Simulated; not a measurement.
# Geometry relaxation, with input and output: Pb2As (part 1 of 2)

System: Pb2As (6 atoms in the cell).
Method: DFT r2SCAN, scalar-relativistic, plane waves, PAW, no spin polarisation.

The structure was made by swapping elements on the sites of another compound; it need not be a known phase. It belongs to a series of runs on one base structure; here: Ba -> Pb on all its sites, cell and atoms relaxed. Figures and captions count atoms from 1; the log counts them from 0 in places.

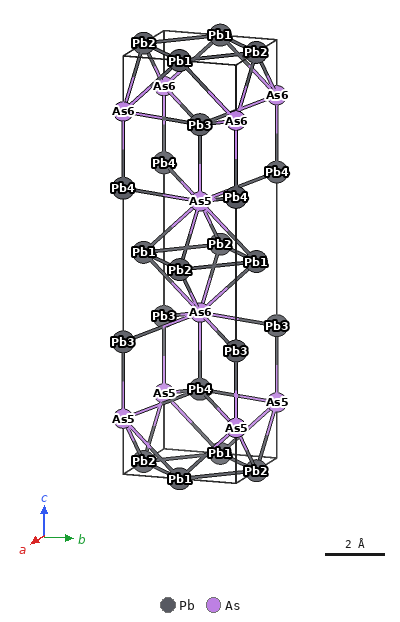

Figure 1. The structure as given in the input (ball-and-stick view of the cell 2 times as large as that of the calculation, set on its symmetry axes, seen slightly off an axis; atoms are numbered from 1 in the order of the input). An atom can appear more than once, as a periodic image. Near neighbours in the periodic cell (some may lie outside the picture): Pb has 4 As at 2.84 Å and 4 Pb at 2.91 Å; Pb has 5 As at 2.71 to 3.01 Å; As has 9 Pb at 2.71 to 3.01 Å.

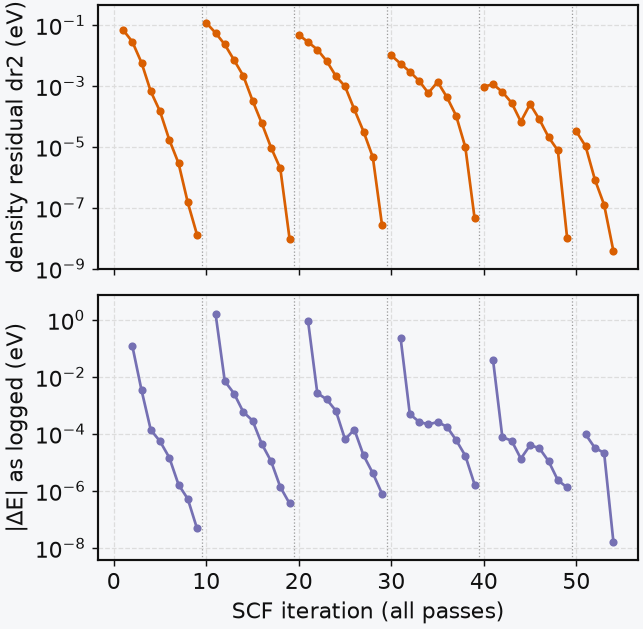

Figure 2. Convergence of the self-consistent field: density residual dr2 and size of the energy change against the SCF iteration. The dotted lines part the SCF passes of the relaxation: geometry steps, rejected trials and re-solves on a re-selected basis. The 6 passes take 5 to 10 iterations each, 54 in all.

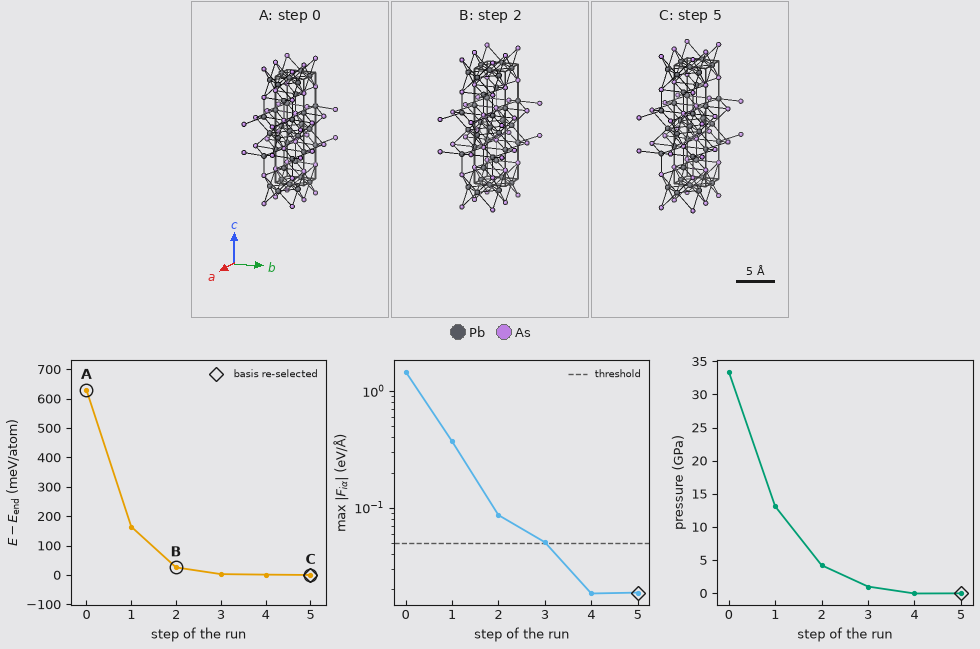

Figure 3. Frames of the relaxation (ball-and-stick view of the cell 2 times as large as that of the calculation, set on its symmetry axes, repeated 2 × 1 × 1, with bonded neighbours outside it, seen slightly off an axis) above the curves, on which the letters mark them (the first geometry is step 0 here and step 1 in the log).

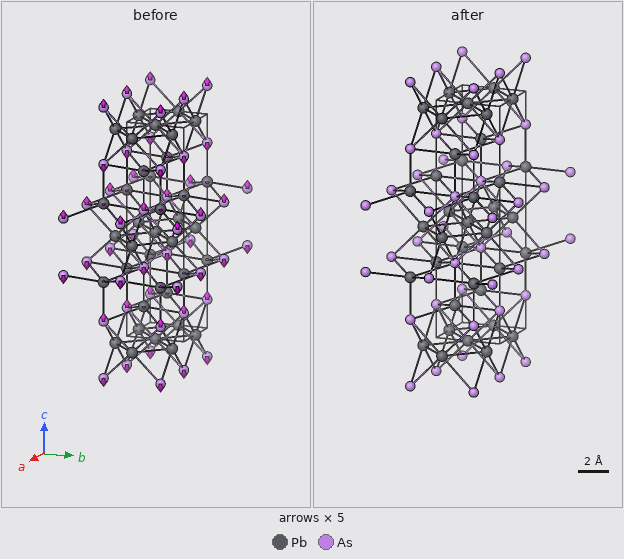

Figure 4. Before (left) and after (right) the relaxation, at one scale (ball-and-stick view of the cell 2 times as large as that of the calculation, set on its symmetry axes, repeated 2 × 1 × 1, with bonded neighbours outside it, seen slightly off an axis). The pink arrows give the displacements (without the part carried along by the change of the cell), magnified 5 times. The largest moves relative to the cell, 0.12 Å, are those of As5 and As6. By element the largest moves are As 0.12 Å, Pb 0.04 Å. The volume changes by +37.6 %, with a = b 4.120 → 4.586 Å (+11.3 %), c 14.744 → 16.364 Å (+11.0 %). Among the contacts that change: Pb1–As5 2.842 → 3.245 Å, Pb1–Pb2 2.913 → 3.243 Å, Pb3–As6 3.008 → 3.312 Å, Pb3–As5 2.706 → 2.920 Å. Among the angles that change: As6–Pb3–As6 151.1° → 156.6°, As5–Pb3–As6 104.4° → 101.7°. The space group stays I4/mmm (No. 139). The energy falls by 628 meV per atom in 4 geometry steps. The largest force component goes from 1.5 to 0.019 eV/Å. Pressure: 33.46 GPa at the start and −0.02 GPa at the end. A last SCF at the same geometry on a re-selected plane-wave basis shifts the energy by −1.2 meV per atom. (Atoms are counted from 1 in the order of the input.)

The input that produced these results follows, with the program's output.

**The input**
```yaml
crystal:
  lattice:
    - [-2.0597532457, 2.0597532457, 7.3717676521]
    - [2.0597532457, -2.0597532457, 7.3717676521]
    - [2.0597532457, 2.0597532457, -7.3717676521]
  atoms:
    - { symbol: Pb, position: [0.5, 0.0, 0.5] }
    - { symbol: Pb, position: [0.0, 0.5, 0.5] }
    - { symbol: Pb, position: [0.3163439857, 0.3163439857, 0.0] }
    - { symbol: Pb, position: [0.6836560143, 0.6836560143, 0.0] }
    - { symbol: As, position: [0.1327856571, 0.1327856571, 0.0] }
    - { symbol: As, position: [0.8672143429, 0.8672143429, 0.0] }
basis:
  ecutwfc: 500
kpoints:
  mp_grid: { grid: [6, 6, 6] }
hamiltonian:
  xc: r2scan
scf:
  occupations: { method: gaussian, width: 0.1 }
output:
  forces: true
  stress: true
  eigenvalues: true
relax:
  adjacent_minimum: "off"
  f_tol: 0.05
  max_steps: 60
  cell: { stress_tol: 0.5 }
```

Command:
```bash
dft run input.yaml --threads 1 --pin off --max-ram 2560MiB --backend cpu --events-out ev --progress --plain --runs-dir out
```

**Log**
```
basis.fft_grid_basis auto: the FFT boxes are laid along the combinations [[1, 0, 1], [0, 1, 1], [0, 0, 1]] of the cell's own vectors, 4.120, 4.120 and 7.926 Å long. The dense box has 32×32×60 points. Along the cell's own vectors, as sized, it would have 60×60×60, 3.52 times as many. Of the 16 symmetry operations that the crystal satisfies within crystal.symmetry.tolerance (time reversal apart; of a slab, those that keep its plane) the dense box along the cell's own vectors carries 16, and the one as laid loses 12 of those. basis.fft_grid_basis: typed keeps the cell's own vectors: state it where this run's energies or levels are differenced outside the engine with another run's, or held beside a run that keeps those vectors.
Engine: dft, aarch64-unknown-linux-gnu
Pseudopotentials: kind: paw
Pseudopotential: Pb, paw, valence charge 14, recommended cutoff 500 eV (meta_gga), Pb.paw
Pseudopotential: As, paw, valence charge 15, recommended cutoff 500 eV (meta_gga), As.paw
Functional definition: r2SCAN
  parameter k0 = 0.174
  parameter k1 = 0.065
  parameter a1 = 4.9479
  exchange = r2scan_x(k0 = k0, k1 = k1, a1 = a1)
  correlation = r2scan_c
Crystal: 6 atoms, lattice volume = 125.101 Å³
Basis set: ecut = 500 eV, 3179 PW (Γ), FFT grids on a1+a3, a2+a3, a3, exchange–correlation on 128×128×240 points (64 copies of the dense FFT grid, shifted against one another)
Bands: 52, of which v1, the nominal top of the filled ones, is band 43 counted from 1 (42 counted from 0)
Symmetry: 16 space group operations
Space group: I4/mmm (ITA 139), of the structure as read, at distance tolerance 5.0e-5 Å
k-points: 30 of 216
Non-local potential: Pb, projectors of the file, l = 0: 2, l = 1: 2, l = 2: 2, l = 3: 2
Non-local potential: As, projectors of the file, l = 0: 2, l = 1: 2, l = 2: 3, l = 3: 1
PAW form: soft (Blöchl's): semilocal exchange-correlation on the pseudo side does not see the compensation charge
PAW frozen core: Pb, regenerated for the run's functional (the file was generated under x = pbe(κ = 0.804, μ = 0.2195149727645171), c = pbe(β = 0.06672455060314922))
PAW frozen core: As, regenerated for the run's functional (the file was generated under x = pbe(κ = 0.804, μ = 0.2195149727645171), c = pbe(β = 0.06672455060314922))
PAW one-centre angular grid: Pb, 590 points (default); XC on 160 Gauss nodes
PAW one-centre angular grid: As, 590 points (default); XC on 160 Gauss nodes
Initial density: superposition of atomic densities (neutral atoms: chi_scale 0, normalization atom), corrected by the library's trained network
Initial wavefunctions: pseudopotential atomic-orbital guess
Functional: x = r2scan, c = r2scan; τ floored in thin density (d = 2e-4 eV/Å³)
SCF iter   1: F=—  HF=-57408.405208 eV  |F-HF|=—  |Δ(HF+E_count)|=         —  Δρ=7.72e-3  dr2=7.15e-2  dr2_τ=2.41e-2  ethr=1.77e-3  ⟨swp⟩=11.2  Hψ=7955  notcnv=0  defer=7
preconditioner: auto → Kerker (q_TF=auto, 2.563 Å⁻¹)  [metal: Δε(μ)=0.098 eV  Ē_g=16.918 eV  σ=0.100 eV  W_gap=0.43  n_scr=34 (ndim 8)  ℏωp=27.0 eV  f_vac=0.000  D(μ)=1.54/eV (n_scr^D=2)]
SCF iter   2: F=—  HF=-57408.532208 eV  |F-HF|=—  |Δ(HF+E_count)|=   1.27e-1  Δρ=4.25e-3  dr2=2.91e-2  dr2_τ=2.66e-4  ethr=8.31e-5  ⟨swp⟩=2.0  Hψ=3270  notcnv=0  defer=90
SCF iter   3: F=—  HF=-57408.528717 eV  |F-HF|=—  |Δ(HF+E_count)|=   3.49e-3  Δρ=1.53e-3  dr2=5.95e-3  dr2_τ=5.38e-5  ethr=3.38e-5  ⟨swp⟩=2.7  Hψ=2479  notcnv=0  defer=90
SCF iter   4: F=—  HF=-57408.528578 eV  |F-HF|=—  |Δ(HF+E_count)|=   1.40e-4  Δρ=5.59e-4  dr2=6.75e-4  dr2_τ=8.95e-6  ethr=6.91e-6  ⟨swp⟩=3.0  Hψ=2775  notcnv=0  defer=90
SCF iter   5: F=—  HF=-57408.528633 eV  |F-HF|=—  |Δ(HF+E_count)|=   5.56e-5  Δρ=2.13e-4  dr2=1.49e-4  dr2_τ=1.27e-6  ethr=7.85e-7  ⟨swp⟩=2.0  Hψ=2748  notcnv=0  defer=90
SCF iter   6: F=—  HF=-57408.528648 eV  |F-HF|=—  |Δ(HF+E_count)|=   1.50e-5  Δρ=8.45e-5  dr2=1.74e-5  dr2_τ=2.37e-7  ethr=1.74e-7  ⟨swp⟩=2.0  Hψ=1863  notcnv=0  defer=90
SCF iter   7: F=—  HF=-57408.528650 eV  |F-HF|=—  |Δ(HF+E_count)|=   1.68e-6  Δρ=3.50e-5  dr2=2.96e-6  dr2_τ=1.65e-8  ethr=2.03e-8  ⟨swp⟩=2.0  Hψ=1792  notcnv=0  defer=90
SCF iter   8: F=—  HF=-57408.528650 eV  |F-HF|=—  |Δ(HF+E_count)|=   5.32e-7  Δρ=8.89e-6  dr2=1.51e-7  dr2_τ=2.72e-9  ethr=3.44e-9  ⟨swp⟩=2.0  Hψ=1861  notcnv=0  defer=90
SCF iter   9: F=-57408.528650 eV  HF=-57408.528650 eV  |F-HF|=3.79e-9  |Δ(HF+E_count)|=   4.86e-8  Δρ=2.56e-6  dr2=1.31e-8  dr2_τ=1.91e-10  ethr=1.16e-10  ⟨swp⟩=12.0  Hψ=7375  notcnv=0
SCF 1 converged in 9 iterations: F = -57408.528650 eV  dr2 = 1.31e-8
  greatest PAW one-centre occupation: 0.999 electrons in one spin orbital (limit 2), on the As atom at site 5 (counted from 0), in its partial waves of l = 2
relax step   1: F+E_penalty+E_count = -57408.52865041 eV  Δ(F+E_penalty+E_count) = +0.000e0 eV  max|allowed force component| = 1.472e0 eV/Å  Δτ_max = 0.0000 Å  P = +33.457 GPa  Ω = 125.101 Å³  (9 SCF iters, dr2 threshold 1.00e-7 eV, accepted)
Crystal: 6 atoms, lattice volume = 144.398 Å³
Basis set: ecut = 500 eV, 3645 PW (Γ), FFT grids on a1+a3, a2+a3, a3, exchange–correlation on 128×128×240 points (64 copies of the dense FFT grid, shifted against one another)
Initial density: handed on by an earlier stage of this run
Initial wavefunctions: those handed on with the density
iter 1 solved again at ethr=1.42e-4 eV; its pass at ethr=3.10e-3 eV (dr2=1.22e-1 eV) is discarded
SCF iter   1: F=—  HF=-57409.641492 eV  |F-HF|=—  |Δ(HF+E_count)|=         —  Δρ=4.96e-3  dr2=1.21e-1  dr2_τ=6.01e-1  ethr=1.42e-4  ⟨swp⟩=1.6  Hψ=9851  notcnv=0
preconditioner: auto → Kerker (q_TF=auto, 2.503 Å⁻¹)  [metal: Δε(μ)=0.030 eV  Ē_g=16.258 eV  σ=0.100 eV  W_gap=0.17  n_scr=42 (ndim 8)  ℏωp=25.1 eV  f_vac=0.000  D(μ)=2.38/eV (n_scr^D=12)]
SCF iter   2: F=—  HF=-57411.330285 eV  |F-HF|=—  |Δ(HF+E_count)|=    1.69e0  Δρ=3.95e-3  dr2=5.66e-2  dr2_τ=9.66e-4  ethr=1.41e-4  ⟨swp⟩=2.7  Hψ=2907  notcnv=0
SCF iter   3: F=—  HF=-57411.323126 eV  |F-HF|=—  |Δ(HF+E_count)|=   7.16e-3  Δρ=2.32e-3  dr2=2.35e-2  dr2_τ=7.04e-5  ethr=6.58e-5  ⟨swp⟩=1.0  Hψ=1782  notcnv=0
SCF iter   4: F=—  HF=-57411.320485 eV  |F-HF|=—  |Δ(HF+E_count)|=   2.64e-3  Δρ=1.04e-3  dr2=7.25e-3  dr2_τ=2.01e-5  ethr=2.73e-5  ⟨swp⟩=2.1  Hψ=2067  notcnv=0
SCF iter   5: F=—  HF=-57411.319889 eV  |F-HF|=—  |Δ(HF+E_count)|=   5.96e-4  Δρ=8.60e-4  dr2=2.20e-3  dr2_τ=2.11e-5  ethr=8.42e-6  ⟨swp⟩=2.0  Hψ=2411  notcnv=0
SCF iter   6: F=—  HF=-57411.319593 eV  |F-HF|=—  |Δ(HF+E_count)|=   2.96e-4  Δρ=2.67e-4  dr2=3.37e-4  dr2_τ=1.36e-6  ethr=2.55e-6  ⟨swp⟩=2.0  Hψ=1722  notcnv=0
SCF iter   7: F=—  HF=-57411.319548 eV  |F-HF|=—  |Δ(HF+E_count)|=   4.50e-5  Δρ=1.25e-4  dr2=6.06e-5  dr2_τ=3.95e-7  ethr=3.92e-7  ⟨swp⟩=2.0  Hψ=1736  notcnv=0
SCF iter   8: F=—  HF=-57411.319537 eV  |F-HF|=—  |Δ(HF+E_count)|=   1.12e-5  Δρ=5.24e-5  dr2=9.61e-6  dr2_τ=7.74e-8  ethr=7.05e-8  ⟨swp⟩=2.0  Hψ=2745  notcnv=0
SCF iter   9: F=—  HF=-57411.319536 eV  |F-HF|=—  |Δ(HF+E_count)|=   1.39e-6  Δρ=2.43e-5  dr2=1.99e-6  dr2_τ=1.40e-8  ethr=1.12e-8  ⟨swp⟩=1.9  Hψ=1621  notcnv=0
SCF iter  10: F=-57411.319535 eV  HF=-57411.319535 eV  |F-HF|=4.69e-9  |Δ(HF+E_count)|=   3.67e-7  Δρ=2.50e-6  dr2=9.83e-9  dr2_τ=1.48e-10  ethr=6.98e-10  ⟨swp⟩=10.9  Hψ=6677  notcnv=0
SCF 2 converged in 10 iterations: F = -57411.319535 eV  dr2 = 9.83e-9
relax step   2: F+E_penalty+E_count = -57411.31953521 eV  Δ(F+E_penalty+E_count) = -2.791e0 eV  max|allowed force component| = 3.716e-1 eV/Å  Δτ_max = 0.0692 Å  P = +13.115 GPa  Ω = 144.398 Å³  energy of the carried Pulay correction = -1.354e-3 eV  (10 SCF iters, dr2 threshold 6.00e-7 eV, accepted)
Crystal: 6 atoms, lattice volume = 160.007 Å³
Basis set: ecut = 500 eV, 4065 PW (Γ), FFT grids on a1+a3, a2+a3, a3, exchange–correlation on 128×128×240 points (64 copies of the dense FFT grid, shifted against one another)
iter 1 solved again at ethr=5.72e-5 eV; its pass at ethr=3.10e-3 eV (dr2=4.92e-2 eV) is discarded
SCF iter   1: F=—  HF=-57411.231186 eV  |F-HF|=—  |Δ(HF+E_count)|=         —  Δρ=3.38e-3  dr2=4.85e-2  dr2_τ=3.38e-1  ethr=5.72e-5  ⟨swp⟩=2.0  Hψ=9808  notcnv=0
preconditioner: auto → Kerker (q_TF=auto, 2.460 Å⁻¹)  [metal: Δε(μ)=0.038 eV  Ē_g=15.853 eV  σ=0.100 eV  W_gap=0.21  n_scr=42 (ndim 8)  ℏωp=23.8 eV  f_vac=0.002  D(μ)=2.64/eV (n_scr^D=12)]
SCF iter   2: F=—  HF=-57412.156487 eV  |F-HF|=—  |Δ(HF+E_count)|=   9.25e-1  Δρ=2.58e-3  dr2=2.83e-2  dr2_τ=6.05e-4  ethr=5.63e-5  ⟨swp⟩=2.5  Hψ=2930  notcnv=0
SCF iter   3: F=—  HF=-57412.153763 eV  |F-HF|=—  |Δ(HF+E_count)|=   2.72e-3  Δρ=1.83e-3  dr2=1.60e-2  dr2_τ=4.06e-5  ethr=3.29e-5  ⟨swp⟩=1.0  Hψ=1704  notcnv=0  defer=1
SCF iter   4: F=—  HF=-57412.152107 eV  |F-HF|=—  |Δ(HF+E_count)|=   1.66e-3  Δρ=1.04e-3  dr2=6.81e-3  dr2_τ=1.96e-5  ethr=1.86e-5  ⟨swp⟩=1.1  Hψ=1516  notcnv=0  defer=1
SCF iter   5: F=—  HF=-57412.151445 eV  |F-HF|=—  |Δ(HF+E_count)|=   6.62e-4  Δρ=7.52e-4  dr2=2.17e-3  dr2_τ=1.93e-5  ethr=7.92e-6  ⟨swp⟩=2.0  Hψ=2800  notcnv=0  defer=1
SCF iter   6: F=—  HF=-57412.151380 eV  |F-HF|=—  |Δ(HF+E_count)|=   6.45e-5  Δρ=5.18e-4  dr2=9.79e-4  dr2_τ=6.15e-6  ethr=2.53e-6  ⟨swp⟩=1.4  Hψ=1546  notcnv=0  defer=1
SCF iter   7: F=—  HF=-57412.151236 eV  |F-HF|=—  |Δ(HF+E_count)|=   1.44e-4  Δρ=2.06e-4  dr2=1.73e-4  dr2_τ=9.24e-7  ethr=1.14e-6  ⟨swp⟩=2.3  Hψ=2206  notcnv=0  defer=1
SCF iter   8: F=—  HF=-57412.151218 eV  |F-HF|=—  |Δ(HF+E_count)|=   1.78e-5  Δρ=9.27e-5  dr2=3.22e-5  dr2_τ=2.44e-7  ethr=2.01e-7  ⟨swp⟩=2.0  Hψ=2190  notcnv=0  defer=1
SCF iter   9: F=—  HF=-57412.151214 eV  |F-HF|=—  |Δ(HF+E_count)|=   4.24e-6  Δρ=3.54e-5  dr2=4.65e-6  dr2_τ=3.22e-8  ethr=3.74e-8  ⟨swp⟩=2.0  Hψ=1705  notcnv=0  defer=1
SCF iter  10: F=-57412.151213 eV  HF=-57412.151213 eV  |F-HF|=1.26e-8  |Δ(HF+E_count)|=   8.03e-7  Δρ=3.60e-6  dr2=2.67e-8  dr2_τ=4.26e-10  ethr=6.98e-10  ⟨swp⟩=8.3  Hψ=8272  notcnv=0
SCF 3 converged in 10 iterations: F = -57412.151213 eV  dr2 = 2.67e-8
relax step   3: F+E_penalty+E_count = -57412.15121304 eV  Δ(F+E_penalty+E_count) = -8.317e-1 eV  max|allowed force component| = 8.635e-2 eV/Å  Δτ_max = 0.0415 Å  P = +4.216 GPa  Ω = 160.007 Å³  energy of the carried Pulay correction = -2.316e-3 eV  (10 SCF iters, dr2 threshold 6.00e-7 eV, accepted)
Crystal: 6 atoms, lattice volume = 168.673 Å³
Basis set: ecut = 500 eV, 4273 PW (Γ), FFT grids on a1+a3, a2+a3, a3, exchange–correlation on 128×128×240 points (64 copies of the dense FFT grid, shifted against one another)
iter 1 solved again at ethr=1.19e-5 eV; its pass at ethr=3.10e-3 eV (dr2=1.02e-2 eV) is discarded
```

The r2SCAN cell relaxation behind this (6 atoms in its input) took 3.8 min of wall time on one thread of Arm Neoverse V1, with a peak memory of 0.95 GiB. The host was shared, and the program was a development build.
